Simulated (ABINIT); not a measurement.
# BaS (Fm-3m): G0W0 with ABINIT, start to end

Aim: the G0W0 gap of BaS (Fm-3m) on PBE with spin-orbit coupling, step by step.

Main program and level: ABINIT 10.8.3; PBE and many-body steps on it, plane waves.

## 1. Starting point

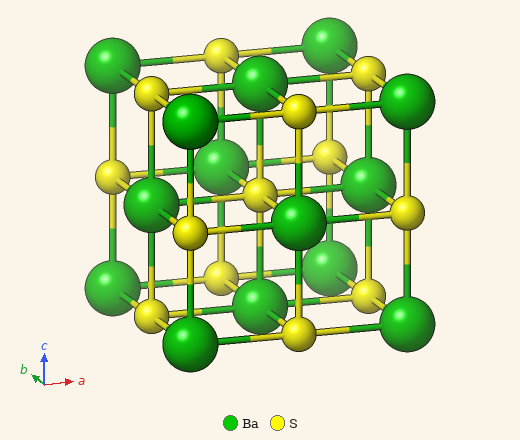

Start, viewed slightly off an axis; barium green, sulfur yellow. This picture shows the conventional cell, with its axes. Some periodic images of atoms are drawn too.

The cell and positions come from the Crystallography Open Database and are kept as given unless a step says otherwise.

## 2. Ground state

This step: ABINIT 10.8.3; DFT, PBE with spin-orbit coupling, plane waves, norm-conserving pseudopotentials.

The ground-state density comes first.

Contents of run.abi:

```
acell 3*1.0 Angstrom
rprim 
  -0.000000000000 3.193750000000 3.193750000000
  3.193750000000 -0.000000000000 3.193750000000
  3.193750000000 3.193750000000 -0.000000000000
ntypat 2
znucl 56 16
natom 2
typat 1 2
xred 
  0.000000000000 0.000000000000 0.000000000000
  0.500000000000 0.500000000000 0.500000000000
pp_dirpath "pseudos"
pseudos "Ba.upf, S.upf"
ecut 20
nspinor 2
ngkpt 4 4 4
nshiftk 1
shiftk 0 0 0
kptopt 1
chksymbreak 0
nband 26
occopt 1
tolvrs 1e-10
nstep 60
prtwf 0
optforces 0
optstress 0
indata_prefix "in"
outdata_prefix "out"
tmpdata_prefix "tmp"
```

Run with:

```sh
OMP_NUM_THREADS=1 mpirun -n 4 abinit run.abi > log
```

Numbers of over 12 decimals in the logs are rounded to 6 here.

The program printed:

```text
.Version 10.8.3 of ABINIT. v10.8.2 released Aug 2026.

 Symmetries : space group Fm -3 m (#225); Bravais cF (face-center cubic)
================================================================================
 Values of the parameters that define the memory need of the present run
     intxc =       0    ionmov =       0      iscf =       7    lmnmax =      18
     lnmax =      18     mgfft =      36  mpssoang =       5    mqgrid =    3001
     natom =       2  nloc_mem =       1    nspden =       1   nspinor =       2
    nsppol =       1      nsym =      48    n1xccc =    2501    ntypat =       2
    occopt =       1   xclevel =       2
-    mband =          26        mffmem =           1         mkmem =           2
       mpw =        1893          nfft =       46656          nkpt =           8
================================================================================
  Rough estimation (10% accuracy) of disk space for files :
================================================================================

--------------------------------------------------------------------------------
------------- Echo of variables that govern the present computation ------------
--------------------------------------------------------------------------------
 -outvars: echo values of preprocessed input variables --------
            acell      1.8897261259E+00  1.8897261259E+00  1.8897261259E+00 Bohr

      chksymbreak           0
             ecut      2.00000000E+01 Hartree
-          fftalg         312

              ixc     -101130
              kpt      0.00000000E+00  0.00000000E+00  0.00000000E+00
                       2.50000000E-01  0.00000000E+00  0.00000000E+00
                       5.00000000E-01  0.00000000E+00  0.00000000E+00
                       2.50000000E-01  2.50000000E-01  0.00000000E+00
                       5.00000000E-01  2.50000000E-01  0.00000000E+00
                      -2.50000000E-01  2.50000000E-01  0.00000000E+00
                       5.00000000E-01  5.00000000E-01  0.00000000E+00
                      -2.50000000E-01  5.00000000E-01  2.50000000E-01
         kptrlatt        4    0    0      0    4    0      0    0    4
          kptrlen      3.41408849E+01
P           mkmem           2
            natom           2
            nband          26
            ngfft          36      36      36
             nkpt           8
          nspinor           2
            nstep          60
             nsym          48
           ntypat           2
              occ      1.000000  1.000000  1.000000  1.000000  1.000000  1.000000
                       1.000000  1.000000  1.000000  1.000000  1.000000  1.000000
                       1.000000  1.000000  1.000000  1.000000  0.000000  0.000000
                       0.000000  0.000000  0.000000  0.000000  0.000000  0.000000
                       0.000000  0.000000
        optforces           0
        optstress           0
            prtwf           0
            rprim     -0.0000000000E+00  3.1937500000E+00  3.1937500000E+00
                       3.1937500000E+00 -0.0000000000E+00  3.1937500000E+00
                       3.1937500000E+00  3.1937500000E+00 -0.0000000000E+00
          spgroup         225

           tolvrs      1.00000000E-10

             xred      0.0000000000E+00  0.0000000000E+00  0.0000000000E+00
                       5.0000000000E-01  5.0000000000E-01  5.0000000000E-01
            znucl       56.00000   16.00000

================================================================================

 chkinp: Checking input parameters for consistency.

================================================================================
== DATASET  1 ==================================================================
-   mpi_nproc: 4, omp_nthreads: 1 (-1 if OMP is not activated)

--- !DatasetInfo
iteration_state: {dtset: 1, }
dimensions: {natom: 2, nkpt: 8, mband: 26, nsppol: 1, nspinor: 2, nspden: 1, mpw: 1893, }
cutoff_energies: {ecut:  20.0, pawecutdg:  -1.0, }
electrons: {nelect:   1.60000000E+01, charge:   0.00000000E+00, occopt:   1.00000000E+00, tsmear:   1.00000000E-02, }

 Real(R)+Recip(G) space primitive vectors, cartesian coordinates (Bohr,Bohr^-1):
 R(1)=  0.0000000  6.0353128  6.0353128  G(1)= -0.0828457  0.0828457  0.0828457
 R(2)=  6.0353128  0.0000000  6.0353128  G(2)=  0.0828457 -0.0828457  0.0828457
 R(3)=  6.0353128  6.0353128  0.0000000  G(3)=  0.0828457  0.0828457 -0.0828457
 Unit cell volume ucvol=  4.3967255E+02 bohr^3
 Angles (23,13,12)=  6.00000000E+01  6.00000000E+01  6.00000000E+01 degrees

 getcut: wavevector=  0.0000  0.0000  0.0000  ngfft=  36  36  36
         ecut(hartree)=     20.000   => boxcut(ratio)=   2.09511

--- Pseudopotential description ------------------------------------------------
- Ba Generated using ONCVPSP code by D. R. Hamann
- 56.00000  10.00000  180419                  znucl, zion, pspdat
12 -101130 2 -1 1958                          pspcod,pspxc,lmax,lloc,mmax
     nproj     2     4     4     0
     spin-orbit psp
        nprojso     4     4     0
  pspatm : epsatm=   26.75230557
         --- l  ekb(1:nproj) -->
             0    0.672617    6.665807
             1    4.978102    0.415169    0.012799    0.000491
             2    2.533363    0.416634    0.001442    0.000020
  spin-orbit 1   -0.421689    0.288442    0.063418   -0.006729
  spin-orbit 2    0.049983   -0.043624    0.011004   -0.000570
 pspatm: atomic psp has been read  and splines computed

- S Generated using ONCVPSP code by D. R. Hamann
- 16.00000   6.00000  180416                  znucl, zion, pspdat
12 -101130 2 -1 1146                          pspcod,pspxc,lmax,lloc,mmax
     nproj     2     3     2     0
     spin-orbit psp
        nprojso     3     3     0
  pspatm : epsatm=    9.02154350
         --- l  ekb(1:nproj) -->
             0    0.574336    6.763597
             1    3.228904    0.888476    0.000329
             2   -3.547470   -0.986489
  spin-orbit 1    0.096764   -0.027776    0.009511
  spin-orbit 2    0.001615    0.000361   -0.000189
 pspatm: atomic psp has been read  and splines computed

   5.72381585E+02                                ecore*ucvol(ha*bohr**3)
--------------------------------------------------------------------------------

_setup2: Arith. and geom. avg. npw (full set) are    1879.078    1879.063

================================================================================

--- !BeginCycle
iteration_state: {dtset: 1, }
solver: {iscf: 7, nstep: 60, nline: 4, wfoptalg: 0, }
tolerances: {tolvrs: 1.00E-10, }

     iter   Etot(hartree)      deltaE(h)  residm     vres2
 ETOT  1  -39.257793234557    -3.926E+01 2.345E-02 1.167E+02
 ETOT  2  -39.289866810571    -3.207E-02 6.790E-03 2.017E+01
 ETOT  3  -39.295417748086    -5.551E-03 3.492E-04 1.354E-01
 ETOT  4  -39.295438209119    -2.046E-05 1.129E-04 4.065E-03
 ETOT  5  -39.295438754065    -5.449E-07 2.946E-04 5.077E-04
 ETOT  6  -39.295438791489    -3.742E-08 1.192E-04 6.153E-06
 ETOT  7  -39.295438791819    -3.304E-10 2.742E-04 9.857E-08
 ETOT  8  -39.295438791827    -7.304E-12 9.424E-05 2.369E-09
 ETOT  9  -39.295438791828    -1.279E-12 1.916E-04 8.997E-12

 At SCF step    9       vres2   =  9.00E-12 < tolvrs=  1.00E-10 =>converged.

--- !ResultsGS
iteration_state: {dtset: 1, }
comment   : Summary of ground state results
lattice_vectors:
- [ -0.0000000,   6.0353128,   6.0353128, ]
- [  6.0353128,  -0.0000000,   6.0353128, ]
- [  6.0353128,   6.0353128,  -0.0000000, ]
lattice_lengths: [   8.53522,    8.53522,    8.53522, ]
lattice_angles: [ 60.000,  60.000,  60.000, ] # degrees, (23, 13, 12)
lattice_volume:   4.3967255E+02
convergence: {deltae: -1.279E-12, res2:  8.997E-12, residm:  1.916E-04, diffor:  0.000E+00, }
etotal    :  -3.92954388E+01
entropy   :   0.00000000E+00
fermie    :   1.37231938E-01
cartesian_stress_tensor: null
pressure_GPa: null
xred      :
- [  0.0000E+00,   0.0000E+00,   0.0000E+00, Ba]
- [  5.0000E-01,   5.0000E-01,   5.0000E-01,  S]
cartesian_forces: null
force_length_stats: {min: null, max: null, mean: null, }

 Integrated electronic density in atomic spheres:
 ------------------------------------------------
 Atom  Sphere_radius  Integrated_density
    1        2.00000          5.25479628
    2        2.00000          3.90761601
================================================================================

 ----iterations are completed or convergence reached----

 Mean square residual over all n,k,spin=   19.848E-07; max=  19.158E-05
 reduced coordinates (array xred) for    2 atoms
       0.000000000000      0.000000000000      0.000000000000
       0.500000000000      0.500000000000      0.500000000000
 rms dE/dt=  0.0000E+00; max dE/dt=  0.0000E+00; dE/dt below (all hartree)
    1       0.000000000000      0.000000000000      0.000000000000
    2       0.000000000000      0.000000000000      0.000000000000

 cartesian coordinates (angstrom) at end:
    1      0.000000     0.000000     0.000000
    2      3.193750     3.193750     3.193750
 length scales=  1.889726125908  1.889726125908  1.889726125908 bohr
              =  1.000000000000  1.000000000000  1.000000000000 angstroms
 prteigrs : about to open file out_EIG
 Fermi (or HOMO) energy (hartree) =   0.13723   Average Vxc (hartree)=  -0.32348
 Eigenvalues (hartree) for nkpt=   8  k points:
 kpt#   1, nband= 26, wtk=  0.01563, kpt=  0.0000  0.0000  0.0000 (reduced coord)
  -0.82059   -0.82059   -0.32453   -0.32453   -0.24891   -0.24891   -0.24891   -0.24891
  -0.24414   -0.24414    0.13205    0.13205    0.13723    0.13723    0.13723    0.13723
   0.26878    0.26878    0.27804    0.27804    0.27804    0.27804    0.28050    0.28050
   0.31310    0.31310
 prteigrs : prtvol=0 or 1, do not print more k-points.

--- !EnergyTerms
iteration_state     : {dtset: 1, }
comment             : Components of total free energy in Hartree
kinetic             :  1.04193456669838E+01
hartree             :  4.60122959703772E+00
xc                  : -9.91311513117937E+00
Ewald energy        : -3.12456541786108E+01
psp_core            :  1.30183607770304E+00
local_psp           : -1.94027040986247E+01
non_local_psp       :  4.94362327486246E+00
total_energy        : -3.92954387918279E+01
total_energy_eV     : -1.06928336266973E+03
band_energy         : -3.15729147681360E+00

== END DATASET(S) ==============================================================
================================================================================

 -outvars: echo values of variables after computation  --------
           etotal     -3.9295438792E+01
            nband          26
             nkpt           8
          spgroup         225
 [... the other variables as echoed above ...]

 Calculation completed.
```

Wall time 11 s (4 MPI ranks of Intel Xeon Platinum 8488C (Sapphire Rapids), shared host); peak memory 0.32 GiB; 44 s of CPU time.

This step gave:

- total energy: -1069.2834 eV
- gap: 2.095 eV
- k of the valence top: 0, 0, 0
- k of the conduction bottom: 0.5, 0.5, 0
- least direct gap: 2.184 eV

The gap is indirect, with the least direct gap 0.09 eV higher.

## 3. Bands along the symmetry lines

The cheap functional maps the bands first; the places of the edges decide which points the dearer methods must see.

Contents of run.abi:

```
acell 3*1.0 Angstrom
rprim 
  -0.000000000000 3.193750000000 3.193750000000
  3.193750000000 -0.000000000000 3.193750000000
  3.193750000000 3.193750000000 -0.000000000000
ntypat 2
znucl 56 16
natom 2
typat 1 2
xred 
  0.000000000000 0.000000000000 0.000000000000
  0.500000000000 0.500000000000 0.500000000000
pp_dirpath "pseudos"
pseudos "Ba.upf, S.upf"
ecut 20
nspinor 2
iscf -2
irdden 1
kptopt 0
nkpt 26
kpt 
  0.00000000 0.00000000 0.00000000
  0.12500000 0.00000000 0.12500000
  0.25000000 0.00000000 0.25000000
  0.37500000 0.00000000 0.37500000
  0.50000000 0.00000000 0.50000000
  0.53125000 0.06250000 0.53125000
  0.56250000 0.12500000 0.56250000
  0.59375000 0.18750000 0.59375000
  0.62500000 0.25000000 0.62500000
  0.37500000 0.37500000 0.75000000
  0.28125000 0.28125000 0.56250000
  0.18750000 0.18750000 0.37500000
  0.09375000 0.09375000 0.18750000
  0.00000000 0.00000000 0.00000000
  0.12500000 0.12500000 0.12500000
  0.25000000 0.25000000 0.25000000
  0.37500000 0.37500000 0.37500000
  0.50000000 0.50000000 0.50000000
  0.50000000 0.43750000 0.56250000
  0.50000000 0.37500000 0.62500000
  0.50000000 0.31250000 0.68750000
  0.50000000 0.25000000 0.75000000
  0.50000000 0.18750000 0.68750000
  0.50000000 0.12500000 0.62500000
  0.50000000 0.06250000 0.56250000
  0.50000000 0.00000000 0.50000000
istwfk *1
nband 32
nbdbuf 6
tolwfr 1e-08
nstep 40
prtwf 0
prtvol 0
indata_prefix "in"
outdata_prefix "out"
tmpdata_prefix "tmp"
```

The program printed:

```text
.Version 10.8.3 of ABINIT. v10.8.2 released Aug 2026.

 Symmetries : space group Fm -3 m (#225); Bravais cF (face-center cubic)
[... echo of the input left out ...]
== DATASET  1 ==================================================================
-   mpi_nproc: 4, omp_nthreads: 1 (-1 if OMP is not activated)

--- !DatasetInfo
iteration_state: {dtset: 1, }
dimensions: {natom: 2, nkpt: 26, mband: 32, nsppol: 1, nspinor: 2, nspden: 1, mpw: 1893, }
cutoff_energies: {ecut:  20.0, pawecutdg:  -1.0, }
electrons: {nelect:   1.60000000E+01, charge:   0.00000000E+00, occopt:   1.00000000E+00, tsmear:   1.00000000E-02, }

 Real(R)+Recip(G) space primitive vectors, cartesian coordinates (Bohr,Bohr^-1):
 R(1)=  0.0000000  6.0353128  6.0353128  G(1)= -0.0828457  0.0828457  0.0828457
 R(2)=  6.0353128  0.0000000  6.0353128  G(2)=  0.0828457 -0.0828457  0.0828457
 R(3)=  6.0353128  6.0353128  0.0000000  G(3)=  0.0828457  0.0828457 -0.0828457
 Unit cell volume ucvol=  4.3967255E+02 bohr^3
 Angles (23,13,12)=  6.00000000E+01  6.00000000E+01  6.00000000E+01 degrees

 getcut: wavevector=  0.0000  0.0000  0.0000  ngfft=  36  36  36
         ecut(hartree)=     20.000   => boxcut(ratio)=   2.09511

--- Pseudopotential description ------------------------------------------------
- Ba Generated using ONCVPSP code by D. R. Hamann
- 56.00000  10.00000  180419                  znucl, zion, pspdat
12 -101130 2 -1 1958                          pspcod,pspxc,lmax,lloc,mmax
     nproj     2     4     4     0
     spin-orbit psp
        nprojso     4     4     0
  pspatm : epsatm=   26.75230557
         --- l  ekb(1:nproj) -->
             0    0.672617    6.665807
             1    4.978102    0.415169    0.012799    0.000491
             2    2.533363    0.416634    0.001442    0.000020
  spin-orbit 1   -0.421689    0.288442    0.063418   -0.006729
  spin-orbit 2    0.049983   -0.043624    0.011004   -0.000570
 pspatm: atomic psp has been read  and splines computed

- S Generated using ONCVPSP code by D. R. Hamann
- 16.00000   6.00000  180416                  znucl, zion, pspdat
12 -101130 2 -1 1146                          pspcod,pspxc,lmax,lloc,mmax
     nproj     2     3     2     0
     spin-orbit psp
        nprojso     3     3     0
  pspatm : epsatm=    9.02154350
         --- l  ekb(1:nproj) -->
             0    0.574336    6.763597
             1    3.228904    0.888476    0.000329
             2   -3.547470   -0.986489
  spin-orbit 1    0.096764   -0.027776    0.009511
  spin-orbit 2    0.001615    0.000361   -0.000189
 pspatm: atomic psp has been read  and splines computed

--------------------------------------------------------------------------------

================================================================================
 prteigrs : about to open file out_EIG
 Non-SCF case, kpt    1 (  0.00000  0.00000  0.00000), residuals and eigenvalues=
[...]
6.1770E-01  6.1945E-01
 Non-SCF case, kpt    3 (  0.25000  0.00000  0.25000), residuals and eigenvalues=
[...]
5.5264E-01  5.5574E-01
[...]
Non-SCF case, kpt   25 (  0.50000  0.06250  0.56250), residuals and eigenvalues=
[...]
5.7706E-01  5.8188E-01
 Non-SCF case, kpt   26 (  0.50000  0.00000  0.50000), residuals and eigenvalues=
[...]
3.5477E-01  3.5477E-01  3.5801E-01  3.5801E-01  4.1013E-01  4.1013E-01
  4.1425E-01  4.1425E-01  4.1798E-01  4.1798E-01  4.4776E-01  4.4776E-01
  5.8154E-01  5.8728E-01

--- !ResultsGS
iteration_state: {dtset: 1, }
comment   : Summary of ground state results
lattice_vectors:
- [ -0.0000000,   6.0353128,   6.0353128, ]
- [  6.0353128,  -0.0000000,   6.0353128, ]
- [  6.0353128,   6.0353128,  -0.0000000, ]
lattice_lengths: [   8.53522,    8.53522,    8.53522, ]
lattice_angles: [ 60.000,  60.000,  60.000, ] # degrees, (23, 13, 12)
lattice_volume:   4.3967255E+02
convergence: {deltae:  0.000E+00, res2:  0.000E+00, residm:  9.883E-09, diffor:  0.000E+00, }
etotal    :  -3.92954388E+01
entropy   :   0.00000000E+00
fermie    :   1.37231938E-01
cartesian_stress_tensor: null
pressure_GPa: null
xred      :
- [  0.0000E+00,   0.0000E+00,   0.0000E+00, Ba]
- [  5.0000E-01,   5.0000E-01,   5.0000E-01,  S]
cartesian_forces: null
force_length_stats: {min: null, max: null, mean: null, }

 Integrated electronic density in atomic spheres:
 ------------------------------------------------
 Atom  Sphere_radius  Integrated_density
    1        2.00000          5.25479628
    2        2.00000          3.90761601
================================================================================

 ----iterations are completed or convergence reached----

 Mean square residual over all n,k,spin=   46.060E-10; max=  98.826E-10
 reduced coordinates (array xred) for    2 atoms
       0.000000000000      0.000000000000      0.000000000000
       0.500000000000      0.500000000000      0.500000000000

 cartesian coordinates (angstrom) at end:
    1      0.000000     0.000000     0.000000
    2      3.193750     3.193750     3.193750
 length scales=  1.889726125908  1.889726125908  1.889726125908 bohr
              =  1.000000000000  1.000000000000  1.000000000000 angstroms
 prteigrs : about to open file out_EIG
 Eigenvalues (hartree) for nkpt=  26  k points:
 kpt#   1, nband= 32, wtk=  1.00000, kpt=  0.0000  0.0000  0.0000 (reduced coord)
[...]
kpt#   2, nband= 32, wtk=  1.00000, kpt=  0.1250  0.0000  0.1250 (reduced coord)
[...]
kpt#   3, nband= 32, wtk=  1.00000, kpt=  0.2500  0.0000  0.2500 (reduced coord)
[...]
kpt#  25, nband= 32, wtk=  1.00000, kpt=  0.5000  0.0625  0.5625 (reduced coord)
[...]
kpt#  26, nband= 32, wtk=  1.00000, kpt=  0.5000  0.0000  0.5000 (reduced coord)
[...]
0.21421    0.21421    0.35477    0.35477    0.35801    0.35801    0.41013    0.41013
   0.41425    0.41425    0.41798    0.41798    0.44776    0.44776    0.58154    0.58728

== END DATASET(S) ==============================================================
================================================================================

 -outvars: echo values of variables after computation  --------
            nband          32
             nkpt          26
          spgroup         225
 [... the other variables as echoed above ...]

 Calculation completed.
```

It took 19 s on 4 MPI ranks; peak memory 0.33 GiB; 76 s of CPU time.

This step gave:

* gap: 2.095 eV
* k of the valence top: 0, 0, 0
* k of the conduction bottom: 0.5, 0, 0.5
* least direct gap: 2.184 eV

The gap is 2.095 eV, as in the run before at this level.

The electronic bands at the labelled points (eV, zero at the top of the highest filled band; v1 is the highest filled band, c1 the lowest empty one):

| point | v4 | v3 | v2 | v1 | c1 | c2 | c3 | c4 |
| --- | --- | --- | --- | --- | --- | --- | --- | --- |
| Γ | 0.00 | 0.00 | 0.00 | 0.00 | 3.58 | 3.58 | 3.83 | 3.83 |
| X | -0.23 | -0.23 | -0.09 | -0.09 | 2.09 | 2.09 | 5.92 | 5.92 |
| U | -0.64 | -0.64 | -0.54 | -0.54 | 3.27 | 3.27 | 5.92 | 5.92 |
| jump to K | -0.64 | -0.64 | -0.54 | -0.54 | 3.27 | 3.27 | 5.92 | 5.92 |
| Γ | 0.00 | 0.00 | 0.00 | 0.00 | 3.58 | 3.58 | 3.83 | 3.83 |
| L | -1.12 | -1.12 | -1.09 | -1.09 | 5.53 | 5.53 | 5.61 | 5.61 |
| W | -0.58 | -0.58 | -0.44 | -0.44 | 4.23 | 4.23 | 4.27 | 4.27 |
| X | -0.23 | -0.23 | -0.09 | -0.09 | 2.09 | 2.09 | 5.92 | 5.92 |

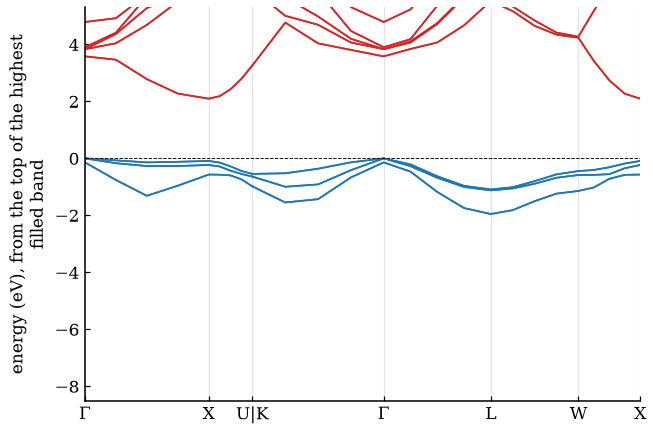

Electronic bands along the path; lines of filled and empty bands in two colours.

[end of part 1 of 2]

[Paths, hosts, dates, memory and timing lines, banners, echoed tables and standing remarks are left out of the program output.]

[Logs are printed without paths, hosts, clocks, repeated set-up lines and the standing remarks that a program may print on its own settings, such as how far it seeks lower states.]

[Runs of the session that timed out or met a known fault of the program may be left out.]

[Hosts, paths, dates, database ids (printed as entryN), source tags and the programs' standing remarks are cut or masked in the printed files.]

[G0W0 gaps are taken among the corrected bands and points alone; a level outside them can change the order at an edge.]

[Where the unnamed code stands beside ABINIT at settings called matched, ABINIT's density can come from a denser mesh and the files from another edition; pairs whose starting gaps differed by over 0.03 eV were left out, so agreement reads better than it is.]
